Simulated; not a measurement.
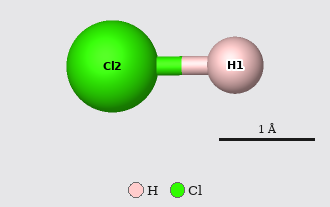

The input geometry (ball-and-stick view, seen on its broad side; atoms are numbered from 1 in the order of the input). Bond lengths as drawn: Cl–H 1.30 Å.

## HCl: geometry relaxation

- system: HCl
- method: RKS PBE0-D4/def2-TZVP

Figures and captions count atoms from 1; the log counts them from 0 in places.

The program's output:
```
Functional definition: PBE0
  name "PBE0"
  cite "Adamo & Barone, J. Chem. Phys. 110, 6158 (1999) doi:10.1063/1.478522"
  cite "Perdew, Burke & Ernzerhof, Phys. Rev. Lett. 77, 3865 (1996) doi:10.1103/PhysRevLett.77.3865"
  parent pbe
  parameter a = 0.25
  parameter kappa = 0.804
  parameter beta = 0.06672455060314922
  exchange = (1 - a)*pbe_x(kappa = kappa, mu = beta*pi^2/3) + a*exact_x
  correlation = pbe_c(beta = beta)
312 factors; their error is unknown
mean field evaluation 1: about -12535.0524 eV, gradient 9.4e0 eV
mean field evaluation 2: about -12535.1296 eV, gradient 8.8e0 eV
mean field evaluation 4: about -12535.2724 eV, gradient 2.3e-1 eV
mean field evaluation 8: about -12535.3111 eV, gradient 6.0e-4 eV
mean field -12535.31110171 eV, -460.6641862490 hartree, gradient 4.2e-5 eV, S^2 0.000000; 0 other end points of the search recorded, 0 dependent functions left out
the calculation of the forces begins
reference -12535.31111716 eV, -460.6641868164 hartree; 9, 9 occupied and 34, 34 virtual orbitals, 312 factors
relax step   1: F+E_penalty+E_count = -12535.31569402 eV  Δ(F+E_penalty+E_count) = +0.000e0 eV  max|allowed force component| = 4.855e-1 eV/Å  Δτ_max = 0.0000 Å  (20 SCF iters, accepted)
these checks for a lower state are left out or cut short: starts, cluster_reference, orbital_swaps, neighbouring_geometries, increment
312 factors; their error is unknown
mean field evaluation 16: about -12535.3156 eV, gradient 9.3e-6 eV
mean field -12535.31559360 eV, -460.6643513226 hartree, gradient 9.6e-6 eV, S^2 0.000000; 0 other end points of the search recorded, 0 dependent functions left out
the calculation of the forces begins
reference -12535.31560898 eV, -460.6643518879 hartree; 9, 9 occupied and 34, 34 virtual orbitals, 312 factors
relax step   2: F+E_penalty+E_count = -12535.32017729 eV  Δ(F+E_penalty+E_count) = -4.483e-3 eV  max|allowed force component| = 1.986e-1 eV/Å  Δτ_max = 0.0056 Å  (25 SCF iters, accepted)
these checks for a lower state are left out or cut short: starts, cluster_reference, orbital_swaps, neighbouring_geometries, increment
312 factors; their error is unknown
mean field -12535.31645779 eV, -460.6643830810 hartree, gradient 1.0e-5 eV, S^2 0.000000; 0 other end points of the search recorded, 0 dependent functions left out
the calculation of the forces begins
reference -12535.31647313 eV, -460.6643836448 hartree; 9, 9 occupied and 34, 34 virtual orbitals, 312 factors
relax step   3: F+E_penalty+E_count = -12535.32103552 eV  Δ(F+E_penalty+E_count) = -8.582e-4 eV  max|allowed force component| = 6.133e-3 eV/Å  Δτ_max = 0.0038 Å  (24 SCF iters, accepted)
these checks for a lower state are left out or cut short: starts, cluster_reference, orbital_swaps, neighbouring_geometries, increment
312 factors; their error is unknown
mean field evaluation 32: about -12535.3165 eV, gradient 4.0e-6 eV
mean field -12535.31645820 eV, -460.6643830961 hartree, gradient 4.0e-6 eV, S^2 0.000000; 0 other end points of the search recorded, 0 dependent functions left out
the calculation of the forces begins
reference -12535.31647354 eV, -460.6643836600 hartree; 9, 9 occupied and 34, 34 virtual orbitals, 312 factors
relax step   4: F+E_penalty+E_count = -12535.32103618 eV  Δ(F+E_penalty+E_count) = -6.603e-7 eV  max|allowed force component| = 2.539e-3 eV/Å  Δτ_max = 0.0002 Å  (16 SCF iters, accepted)
```

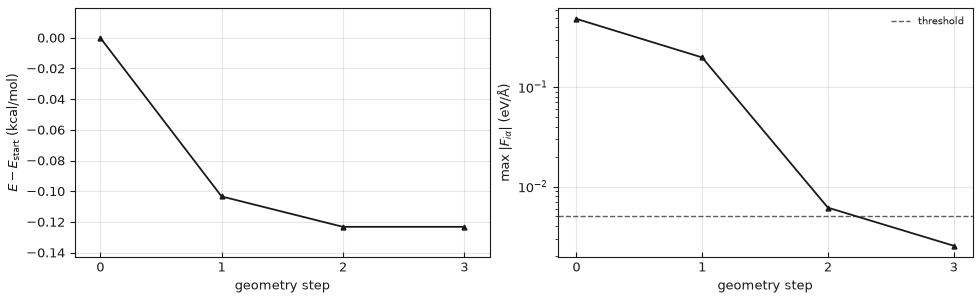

Progress of the relaxation, step by step (the first geometry is step 0 here and step 1 in the log). The largest moves after the best rigid fit, 0.009 Å, are those of H1 and Cl2. Largest moves by element: H 0.009 Å, Cl 0.009 Å. Among the contacts that change: H1–Cl2 1.297 → 1.279 Å. After 3 geometry steps the energy has fallen by 0.12 kcal/mol. The largest force component goes from 0.49 to 0.0025 eV/Å. (Atoms are counted from 1 in the order of the input.)

```
312 factors; their error is unknown
mean field -12535.31645820 eV, -460.6643830960 hartree, gradient 2.0e-5 eV, S^2 0.000000; 1 other end points of the search recorded, 0 dependent functions left out
the calculation of the forces begins
reference -12535.31647354 eV, -460.6643836600 hartree; 9, 9 occupied and 34, 34 virtual orbitals, 312 factors
Total energy: -12535.32105152 eV, -460.6645518977 hartree
Atom 0 at     0.474351     2.259435     0.467739 Å, force     0.002538     0.001445     0.000559 eV/Å
Atom 1 at     1.565995     2.880923     0.708167 Å, force    -0.002538    -0.001445    -0.000559 eV/Å
Dipole moment:    -0.224169    -0.127622    -0.049372 e Å
```

Trajectory as extended XYZ (Å, eV, eV/Å), 4 frames, from step=1 to step=4:
```
2
Properties=species:S:1:pos:R:3:forces:R:3 step=1 energy=-12535.31569
H     0.4665    2.2550    0.4660    0.4855   0.2764   0.1069
Cl    1.5738    2.8854    0.7099   -0.4855  -0.2764  -0.1069
2
Properties=species:S:1:pos:R:3:forces:R:3 step=2 energy=-12535.32018
H     0.4713    2.2577    0.4671    0.1986   0.1131   0.0437
Cl    1.5691    2.8827    0.7088   -0.1986  -0.1131  -0.0437
2
Properties=species:S:1:pos:R:3:forces:R:3 step=3 energy=-12535.32104
H     0.4745    2.2595    0.4678   -0.0061  -0.0035  -0.0014
Cl    1.5659    2.8808    0.7081    0.0061   0.0035   0.0014
2
Properties=species:S:1:pos:R:3:forces:R:3 step=4 energy=-12535.32104
H     0.4744    2.2594    0.4677    0.0025   0.0014   0.0006
Cl    1.5660    2.8809    0.7082   -0.0025  -0.0014  -0.0006
```

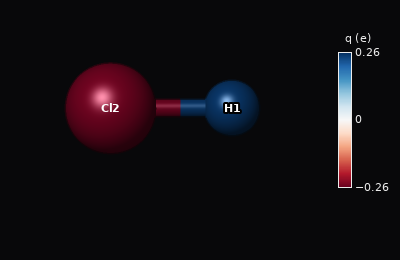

Mulliken charges, as the colour of each atom (ball-and-stick view, seen on its broad side; atoms are numbered from 1 in the order of the input; Mulliken charges depend strongly on the basis). By element: H +0.25 and Cl −0.25 e.

This output came from the following input.

Input file:
```yaml
crystal:
  periodic: [false, false, false]
  atoms:
    - {symbol: H, position_ang: [0.466506, 2.254969, 0.466011]}
    - {symbol: Cl, position_ang: [1.573840, 2.885389, 0.709895]}
basis:
  gaussian: {orbitals: def2-TZVP}
hamiltonian: {xc: pbe0, dispersion: d4}
relax: {f_tol: 0.005, max_steps: 200}
```

Launched with:
```bash
dft run in.yaml --threads 8 --pin off --events-out ev --progress --plain --max-ram 19148MiB
```

Key numbers:

```json
{"quantity": "outcome", "value": "converged"}
{"quantity": "total energy", "value": "−12535.3211 eV"}
{"quantity": "mean-field energy", "value": "−12535.3165 eV"}
{"quantity": "dispersion energy", "value": "−0.0046 eV"}
{"quantity": "SCF solution under orbital rotations", "value": "stable"}
{"quantity": "largest force (length of the vector) at the end", "value": "0.003 eV/Å"}
{"quantity": "dipole moment", "value": "1.26 D"}
{"quantity": "hardware", "value": "8 threads of Intel Xeon, 31 GiB of memory available, shared host"}
{"quantity": "wall time", "value": "0.6 s (CPU time 2.1 s)"}
{"quantity": "peak memory", "value": "0.59 GiB"}
```
